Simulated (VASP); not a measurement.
# Structure of MnSi

MnSi in the cubic space group P2₁3, with a = 4.429 Å. This is the relaxed structure, by LDA in VASP.

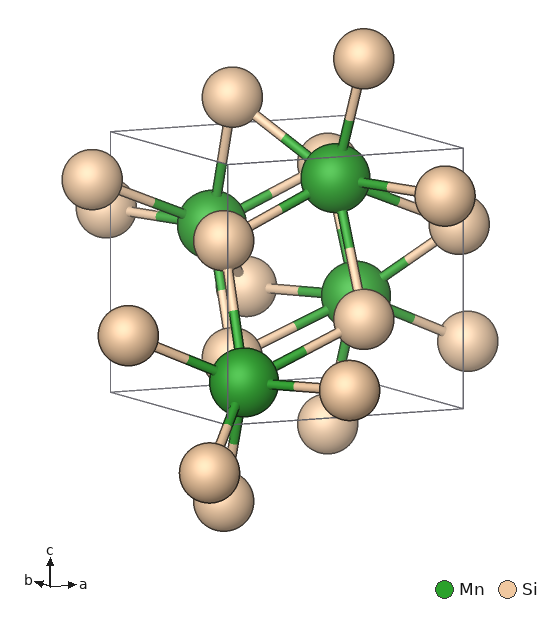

The frame is the conventional cell. Atoms beyond the cell are drawn where they complete the neighbours of those inside.

Around each Mn lie seven Si, four at 2.24–2.33 Å and three at 2.47 Å. Each Si is bound to seven Mn. The bonds link all atoms into one three-dimensional net.

The conventional cell holds 4 formula units in 86.9 Å³, which makes a density of 6.35 g/cm³. The relaxed cell's volume is 7.7 % smaller than the measured one.

Measured cost: 52 s on 8 MPI ranks of Intel Xeon 6975P-C (Granite Rapids), shared host (VASP, cell relaxation, LDA, spin-polarised, MnSi, 8 atoms, k-mesh 4×4×4, cutoff 520 eV).
